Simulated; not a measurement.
# Ta_C in C (Fd-3m): charge-transition levels and formation energies

Charge states of Ta_C in C (Fd-3m), set against the band edges. Model: a cell of 128 host atoms with 1 C taken out and 1 Ta put in.

Main program and level: unnamed code; place-levels on PBEsol runs: charge-transition levels and formation energies with image-charge correction and potential alignment at the atomic sites; PAW set soft_1.

The experiments to compare with:

“Fermi level pinning by defects can explain the large reported carbon 1s binding energy variations in diamond” (2019, arxiv:1902.02958) quotes from earlier work for C, diamond (bulk crystal): band gap (band gap, experimental literature value) 5.5 eV [literature value quoted in passing in the introduction; temperature not stated].

## Step 1: The starting structure

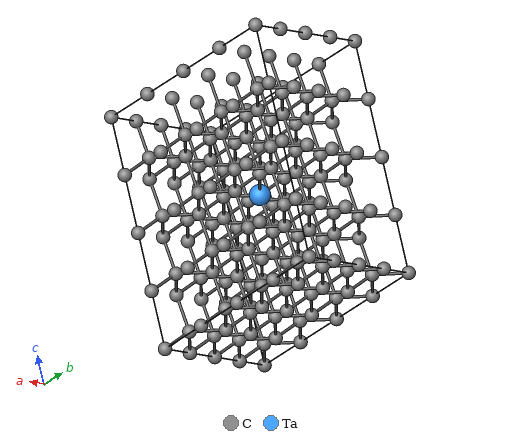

The starting structure, seen slightly off an axis (carbon grey, tantalum blue). Bonds to atoms that aren't drawn are left out. Some periodic images of atoms are drawn too.

The cell holds 128 atoms: 127 C and 1 Ta. Cell: a = 10.052 Å, b = 10.052 Å, c = 10.052 Å, α = 60.0°, β = 60.0°, γ = 60.0°. It derives from C (space group Fd-3m). Nearest the centre at fractional (0.500, 0.500, 0.500): Ta85 at 0.00 Å, C86 at 1.54 Å, C54 at 1.54 Å, C78 at 1.54 Å, C84 at 1.54 Å, C53 at 2.51 Å, C55 at 2.51 Å, C83 at 2.51 Å.

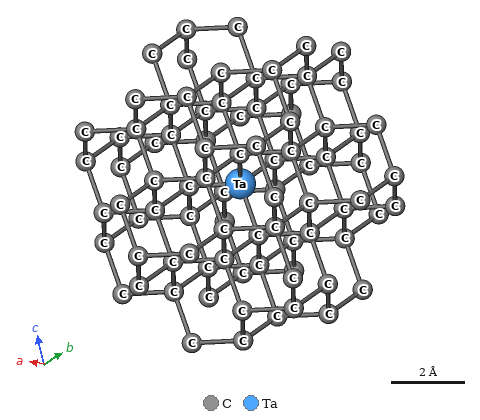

The atoms within 5 Å of the centre.

Known beforehand: the electronic dielectric constant, 5.87, and the static one, 5.87, from a response run on this crystal (DFPT, PBEsol) at that run's own cell.

The cell's shortest repeat is 10.1 Å.

## Step 2: Charge states

Levels follow from differences of total energies between charge states, each relaxed by itself.

Random displacements of about 0.05 Å break the site symmetry at the start, so that the relaxation can reach a distorted minimum if there is one. Forces are taken at one point at (¼, ¼, ¼). The cell holds 1 electron more than the neutral one, with a uniform background that keeps it neutral on the whole.

The sampling was tested on the host first: at the k-points planned (1x1x1 shifted 0.25 0.25 0.25) its energy lies 0.034 eV an atom from the dense-mesh value, so the final energies take a denser sampling.

One state's input; the others differ in charge, spin, start and seed, and in occupations where the table says so.

The input, qm1.relax/input.yaml:

```yaml
crystal:
  lattice:
    - [0.0, 7.10752372, 7.10752372]
    - [7.10752372, 0.0, 7.10752372]
    - [7.10752372, 7.10752372, 0.0]
  atoms:
    - { symbol: C, position: [0.0, 0.0, 0.0] }
    - { symbol: C, position: [0.0625, 0.0625, 0.0625] }
[... 50 atom lines left out ...]
    - { symbol: C, position: [0.25, 0.5, 0.5] }
    - { symbol: C, position: [0.3125, 0.5625, 0.5625] }
    - { symbol: C, position: [0.25, 0.5, 0.75] }
    - { symbol: C, position: [0.3125, 0.5625, 0.8125] }
[... 4 atom lines left out ...]
    - { symbol: C, position: [0.25, 0.75, 0.5] }
[... 15 atom lines left out ...]
    - { symbol: C, position: [0.5, 0.25, 0.5] }
    - { symbol: C, position: [0.5625, 0.3125, 0.5625] }
    - { symbol: C, position: [0.5, 0.25, 0.75] }
    - { symbol: C, position: [0.5625, 0.3125, 0.8125] }
[... 2 atom lines left out ...]
    - { symbol: C, position: [0.5, 0.5, 0.25] }
    - { symbol: C, position: [0.5625, 0.5625, 0.3125] }
    - { symbol: Ta, position: [0.5, 0.5, 0.5] }
    - { symbol: C, position: [0.5625, 0.5625, 0.5625] }
    - { symbol: C, position: [0.5, 0.5, 0.75] }
[... 3 atom lines left out ...]
    - { symbol: C, position: [0.5, 0.75, 0.25] }
    - { symbol: C, position: [0.5625, 0.8125, 0.3125] }
    - { symbol: C, position: [0.5, 0.75, 0.5] }
[... 15 atom lines left out ...]
    - { symbol: C, position: [0.75, 0.25, 0.5] }
[... 5 atom lines left out ...]
    - { symbol: C, position: [0.75, 0.5, 0.25] }
[... 1 atom line left out ...]
    - { symbol: C, position: [0.75, 0.5, 0.5] }
[... 10 atom lines left out ...]
    - { symbol: C, position: [0.8125, 0.8125, 0.8125] }
  host:
    repeats: [4, 4, 4]
    atoms:
      - { symbol: C, position: [0.0, 0.0, 0.0] }
      - { symbol: C, position: [0.25, 0.25, 0.25] }
total_charge: -1
basis:
  ecutwfc: 420
  xc_grid: 2
hamiltonian:
  xc: pbesol
  pseudopotentials: { kind: paw, paw: { folder: soft_1 }, xc_functional: pbe }
kpoints:
  mp_grid: { grid: [1, 1, 1], shift: [0.25, 0.25, 0.25] }
scf:
  occupations: { method: fixed }
  max_iter: 100
output:
  forces: true
  charged_corrections:
    epsilon: 5.87
    static_epsilon: 5.87
    defect_position: [0.5, 0.5, 0.5]
relax:
  f_tol: 0.02
  max_steps: 80
  random_displacement: { amplitude: 0.05, seed: 9032 }
checkpoint:
  write: "../qm1.relax.run"
  compress: false
  write_wavefunctions: true
  write_every: 100000
```

Launch:

```console
$ dft run input.yaml --threads 4 --pin off --max-ram 7536MiB --backend cpu --events-out ev --progress --plain --runs-dir out
```

The relaxed structure is kept and the sampling changed to a 2×2×2 shifted mesh.

The run of this state that the levels use, under PBEsol:

The input, qm1.point/input.yaml:

```yaml
crystal:
  checkpoint: "../qm1.relax.run"
  host: checkpoint
total_charge: -1
basis:
  ecutwfc: 420
  xc_grid: 2
hamiltonian:
  xc: pbesol
  pseudopotentials: { kind: paw, paw: { folder: soft_1 }, xc_functional: pbe }
kpoints:
  mp_grid: { grid: [2, 2, 2], shift: [0.5, 0.5, 0.5] }
scf:
  occupations: { method: fermi_dirac, width: 0.01 }
  max_iter: 100
output:
  forces: true
  eigenvalues: true
  charged_corrections:
    epsilon: 5.87
    static_epsilon: 5.87
    defect_position: [0.5, 0.5, 0.5]
  eigenstates: { localisation: true }
  populations: true
  band_densities: [{ bands: [v1, v1] }, { bands: [c1, c1] }]
  write_density: true
  write_potential: true
  volumetric_format: npy
checkpoint:
  read: "../qm1.relax.run"
  write: "../qm1.point.run"
  compress: false
  write_wavefunctions: false
  write_every: 100000
```

Relaxations under PBEsol at one point at (¼, ¼, ¼); times on 4 threads of Arm Neoverse V1, shared host:

| charge | moment (μB) | occupations | outcome | steps | largest displacement against the far atoms (Å) | time |
| --- | --- | --- | --- | --- | --- | --- |
| −1 | 0 | fixed | converged | 9 | 0.35 | 4.6 min |
| 0 | 1 | fixed | converged | 9 | 0.36 | 7 min |
| +1 | 0 | fixed | converged | 9 | 0.50 | 2.5 min |
| −1 | 2 | fixed | converged | 7 | 0.35 | 4.1 min |

Single points under PBEsol at a 2×2×2 shifted mesh; times on 4 threads of Arm Neoverse V1, shared host:

| charge | moment (μB) | occupations | outcome | time |
| --- | --- | --- | --- | --- |
| −1 | 0 | fermi-dirac | converged | 2.9 min |
| 0 | 1 | fermi-dirac | converged | 5.7 min |
| +1 | 0 | fermi-dirac | converged | 1.7 min |
| −1 | 2 | fermi-dirac | converged | 3.5 min |

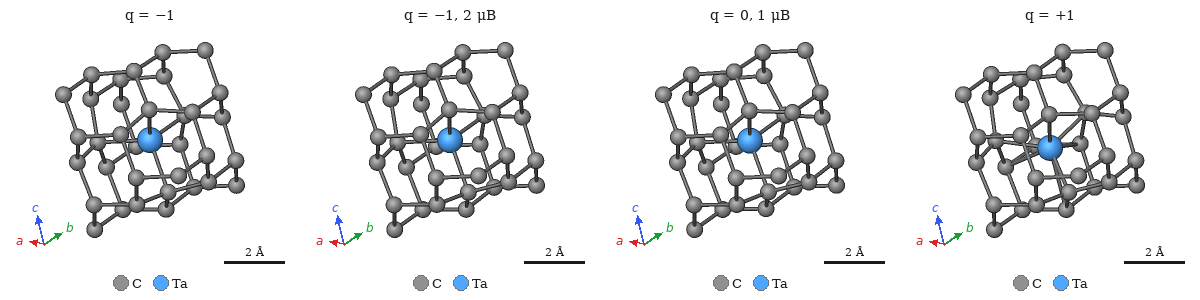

The structures near the centre after relaxation with PBEsol, by charge.

Distances (Å) from Ta85 to the nearest atoms after relaxation with PBEsol:

| charge | moment (μB) | 1. | 2. | 3. | 4. | 5. | 6. |
| --- | --- | --- | --- | --- | --- | --- | --- |
| −1 | 0 | C 1.88 | C 1.88 | C 1.88 | C 1.88 | C 2.57 | C 2.57 |
| −1 | 2 | C 1.88 | C 1.88 | C 1.88 | C 1.89 | C 2.57 | C 2.57 |
| 0 | 1 | C 1.88 | C 1.88 | C 1.88 | C 1.90 | C 2.51 | C 2.54 |
| +1 | 0 | C 1.84 | C 1.84 | C 1.84 | C 2.08 | C 2.20 | C 2.20 |

## Step 3: place-levels, PBEsol

A charged cell interacts with its images and the background, and its potential has another zero than the host's. place-levels removes the first by a point-charge model, screened by the static dielectric constant since the ions have relaxed around the charge, and the second by comparing potentials at atoms far from the defect.

The host is a run of the defect-free crystal in the same cutoffs, grids and k-points, so that basis and sampling errors cancel in part in the differences. The host is run in a cell of 2 atoms on a matching mesh. Its band edges are searched through the zone by a band path, so the gap is smaller than, or equal to, that on the mesh. Chemical potentials are energies per atom of C (diamond) and Ta (bcc), run with the same functional and cutoff. Carbon is taken as diamond, which semilocal functionals can put about 0.1 eV an atom over graphite.

The input, levels.point.yaml:

```yaml
host:
  run: host.point.run
states: [qm1.point.run, q0_M1.point.run, qp1.point.run, qm1_M2.point.run]
geometry_from:
  qm1.point.run: qm1.relax.run
  q0_M1.point.run: q0_M1.relax.run
  qp1.point.run: qp1.relax.run
  qm1_M2.point.run: qm1_M2.relax.run
  host.point.run: host.relax.run
chemical_potentials:
  C:
    energy: -246.668769
    dataset: "<sha256 of the dataset>"
  Ta:
    energy: -9807.402848
    dataset: "<sha256 of the dataset>"
epsilon: 5.87
static_epsilon: 5.87
vertical:
  - { from: qm1.point.run, to: qm1.point_neutral.run }
  - { from: qp1.point.run, to: qp1.point_neutral.run }
  - { from: qm1_M2.point.run, to: qm1_M2.point_neutral.run }
```

Launch:

```console
$ dft place-levels levels.point.yaml -- --threads 4 --pin off --max-ram 7536MiB
```

Numbers of over 12 decimals in the logs are rounded to 6 here.

The log of the run:

```text
[... repeated set-up lines and file paths are left out, and long positions are rounded to six places ...]
(+1/0) 2.221 eV above the valence edge, 1.799 eV under the conduction edge
(0/-1) 3.382 eV above the valence edge, 0.638 eV under the conduction edge
formation energy of charge +1: +12.075 eV with the Fermi level at the valence edge
formation energy of charge 0: +14.296 eV with the Fermi level at the valence edge
formation energy of charge -1: +17.678 eV with the Fermi level at the valence edge
vertical -1 to 0: no energy, since no alignment is typed
  the change from vertical[0].from (qm1.point.run) to vertical[0].to (qm1.point_neutral.run): by its potential at epsilon 5.87 it stands at 0.505 0.505 0.505, with an rms radius of about 2.2 Å (1.3 1.3 1.3 Å across the planes of the cell's vectors); [...]
vertical +1 to 0: no energy, since no alignment is typed
  the change from vertical[1].from (qp1.point.run) to vertical[1].to (qp1.point_neutral.run): by its potential at epsilon 5.87 it stands at 0.501 0.501 0.501, with an rms radius of about 1.8 Å (1.0 1.0 1.0 Å across the planes of the cell's vectors); [...]
vertical -1 to 0: no energy, since no alignment is typed
  the change from vertical[2].from (qm1_M2.point.run) to vertical[2].to (qm1_M2.point_neutral.run): by its potential at epsilon 5.87 it stands at 0.508 0.508 0.508, with an rms radius of about 1.7 Å (1.0 1.0 1.0 Å across the planes of the cell's vectors); [...]
  edges by pbesol, gap 4.020 eV; the host is sampled to repeats of 20.10 Å
  the defect's cells are sampled to repeats of 20.10 Å, like sampling
  charge +1: -41135.7947 eV with its correction of +0.746 eV, at epsilon 5.87, aligned at sites: +0.3507 eV, mean over 41 atomic sites at or beyond 5.03 Å from the defect at [0.5000, 0.5000, 0.5000], with +0.000001 for the charge's moments and without [...]
  charge 0: +0.000 eV for its dipole among its images, +0.000 omitted
  states[1] (q0_M1.point.run): levels filled in part (TS 0.001 eV): its energy is of no whole electron's
  charge -1: -41103.1248 eV with its correction of -0.030 eV, at epsilon 5.87, aligned at sites: +0.4254 eV, mean over 41 atomic sites at or beyond 5.03 Å from the defect at [0.5000, 0.5000, 0.5000], with +0.000000 for the charge's moments and without [...]
  charge -1: states[0] (qm1.point.run) stands 0.233 eV higher, with a moment of 0.00 μB against 2.00
  states[0] (qm1.point.run): levels filled in part (TS 0.010 eV): its energy is of no whole electron's
  of states[3] (qm1_M2.point.run): how wide its charge is, is not read beside other atoms or cores, and a band state would take no correction. [...]
  of states[0] (qm1.point.run): how wide its charge is, is not read beside other atoms or cores, and a band state would take no correction. [...]
  vertical[0].from (qm1.point.run): levels filled in part (TS 0.010 eV): its energy is of no whole electron's
  vertical[0].to (qm1.point_neutral.run): levels filled in part (TS 0.005 eV): its energy is of no whole electron's
  vertical[1].to (qp1.point_neutral.run): levels filled in part (TS 0.005 eV): its energy is of no whole electron's
  vertical[2].to (qm1_M2.point_neutral.run): levels filled in part (TS 0.005 eV): its energy is of no whole electron's
  of vertical[2].to (qm1_M2.point_neutral.run): it set out from the moments of a save, which an earlier run chose (saved_moments_taken)
```

Wall time 0.88 s (4 threads of Arm Neoverse V1, shared host).

Levels between the charges placed, in eV above the valence top:

|  | gap (eV) | (+1/0) | (0/−1) |
| --- | --- | --- | --- |
| PBEsol | 4.02 | 2.22 | 3.38 |

Corrections by state:

| charge | moment (μB) | image terms and alignment (eV) | band filling (eV) | ε used | over the lowest of its charge, as the program ranks them, band filling apart (eV) |
| --- | --- | --- | --- | --- | --- |
| +1 | 0.0 | 0.746 | - | 5.87 | 0.000 |
| 0 | 1.0 | 0.000 | - | - | 0.000 |
| −1 | 2.0 | -0.030 | - | 5.87 | 0.000 |
| −1 | 0.0 | -0.044 | - | 5.87 | 0.233 |

The charged structures listed were also run neutral, and place-levels reads from each pair, by the potential or the spins, how wide the charge is by which they differ; that can be the carrier of either run.

| charge | rms radius (Å) | spread where it is widest against the cell (Å) | wide from (Å) | reading |
| --- | --- | --- | --- | --- |
| +1 | 1.8 | 1.02 | 1.42 | narrow |
| −1 | 1.7 | 1.00 | 1.42 | narrow |

The neutral runs of these pairs need not share the spin of the lowest neutral state, and very wide values only mean spread over the cell.

From the program's caveats on the states, each cut to its opening words:

- charge −1 (2 μB), −1: how wide its charge is, is not read beside other atoms or cores, and a band state would take no correction
- charge −1 (2 μB): its alignment with the host at atomic sites is doubtful: the mean over the far sites moves by +0.0664 eV from their farther parts to their nearer, more than [...]
- charge −1: its alignment with the host at atomic sites is doubtful: the mean over the far sites moves by +0.0618 eV from their farther parts to their nearer, more than [...]

Chemical potentials of the elements' reference phases, run alike. Formation energies (elemental references), with the Fermi level at the valence top and at the conduction bottom (gap 4.02 eV):

| charge | at valence top (eV) | at conduction bottom (eV) | correction included (eV) |
| --- | --- | --- | --- |
| +1 | 12.08 | 16.10 | 0.75 |
| 0 | 14.30 | 14.30 | 0.00 |
| −1 | 17.68 | 13.66 | -0.03 |

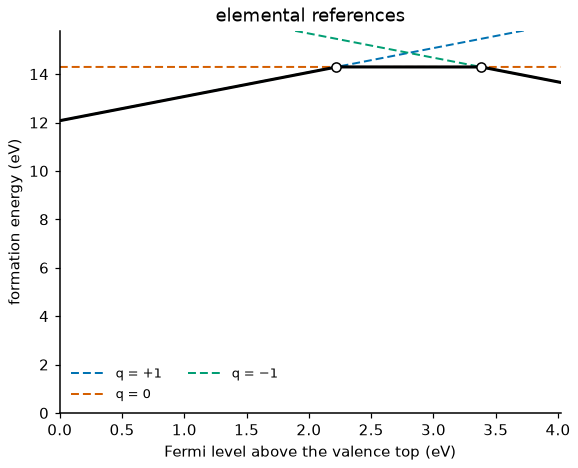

Formation energy against Fermi level; the thick line follows the lowest charge state and circles mark the transition levels.

The charge transition levels (eV, zero at the valence-band top of the host):

|  | conduction bottom | valence top |
| --- | --- | --- |
| Ta_C | 4.02 | 0.00 |

|  | level | energy (eV) |
| --- | --- | --- |
| Ta_C | (+1/0) | 2.22 |
| Ta_C | (0/−1) | 3.38 |

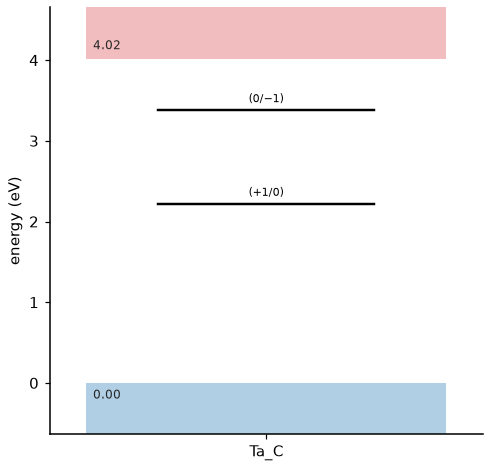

Charge transition levels. Shaded: valence and conduction bands.

## Step 4: Effect of the sampling

The relaxations' own energies give the levels at their sampling, for comparison.

The input, levels.relax_mesh.yaml:

```yaml
host:
  run: host.relax.run
states: [qm1.relax.run, q0_M1.relax.run, qp1.relax.run, qm1_M2.relax.run]
chemical_potentials:
  C:
    energy: -246.668769
    dataset: "<sha256 of the dataset>"
  Ta:
    energy: -9807.402848
    dataset: "<sha256 of the dataset>"
```

Launch:

```console
$ dft place-levels levels.relax_mesh.yaml -- --threads 4 --pin off --max-ram 7536MiB
```

The log of the run:

```text
(+1/0) 2.274 eV above the valence edge, 1.736 eV under the conduction edge
(0/-1) 3.193 eV above the valence edge, 0.817 eV under the conduction edge
formation energy of charge +1: +11.265 eV with the Fermi level at the valence edge
formation energy of charge 0: +13.539 eV with the Fermi level at the valence edge
formation energy of charge -1: +16.733 eV with the Fermi level at the valence edge
  edges by pbesol, gap 4.011 eV; the host is sampled to repeats of 10.05 Å
[... the lines on each state left out ...]
```

Elapsed: 0.25 s, on 4 threads.

Levels between neighbouring charges, in eV above the valence top:

|  | gap (eV) | (+1/0) | (0/−1) |
| --- | --- | --- | --- |
| one point at (¼, ¼, ¼) | 4.01 | 2.27 | 3.19 |
| a 2×2×2 shifted mesh | 4.02 | 2.22 | 3.38 |

Going from one point at (¼, ¼, ¼) to a 2×2×2 shifted mesh moves the levels that carry no band-filling term by up to 0.19 eV and formation energies against the elements by up to 0.95 eV.

## Step 5: Summary of results

- gap of the host: 4.02 eV (PBEsol)
- level (plus 1/0): 2.22 eV above the valence top
- level (0/minus 1): 3.38 eV above the valence top
- lowest of the charges placed, just above the valence top (0.02 eV): +1
- lowest of the charges placed, just below the conduction bottom (0.02 eV): −1
- lowest formation energy at mid-gap of the charges run, elemental references: 14.09 eV
- standing of these levels: doubtful, see below

Of the charges placed (−1, 0 and +1), the lowest changes at 2.22 eV (+1/0) and 3.38 eV (0/−1) above the valence top, in a gap of 4.02 eV. A neutral run at a charged structure lies 0.03 eV below the neutral state placed. Unless it holds a band carrier, charge 0 isn't at its lowest here, and with that energy the steps would read (+1/0) 2.19 eV and (0/−1) 3.41 eV, which can change which charges are lowest. Charges above +1 and below −1 were not placed, so these runs say nothing of levels that involve them. States placed: +1 at 0 μB; 0 at 1 μB; −1 at 2 μB and 0 μB. Other spin states or structures, where not listed, weren't placed. Ta is taken at its element; compounds, which aren't counted here, bound the chemical potentials and would shift these formation energies. Going from one point at (¼, ¼, ¼) to a 2×2×2 shifted mesh moves the levels that carry no band-filling term by up to 0.19 eV and formation energies against the elements by up to 0.95 eV. The program doubts the alignment of potentials for at least one state, a sign that the cell is small. Limits: PBEsol makes the gap too small and tends to spread out bound carriers; spin–orbit coupling, which can matter with heavy atoms, is left out; force components of up to 0.53 eV/Å remain in a run at the final settings.

Computed beside measured:

| quantity | measured | PBEsol |
| --- | --- | --- |
| band gap (least gap of the host) (eV) | 5.5 | 4.02 (-1.48 eV) |

Measured values from arxiv:1902.02958 (2019).

**Verdict.** The band gap is off by -1.48 eV: a clear miss. Local and semilocal functionals usually give gaps below the measured ones. Zero-point and thermal motion shift the measured gap.

[Logs are printed without paths, hosts, clocks, repeated set-up lines and the standing remarks that a program may print on its own settings, such as how far it seeks lower states.]

[Hosts, paths, dates, database ids (printed as entryN), source tags and the programs' standing remarks are cut or masked in the printed files.]

[Where a table of states has a column of steps, it counts the stored structures, which are thinned; the runs took as many ionic steps or more.]

[A defect's name tells the site on which it was built; relaxed atoms can leave that site.]

[For some hosts the program warned that the k-mesh of the response run may be too coarse for force constants and the static dielectric constant; such warnings are not shown here.]
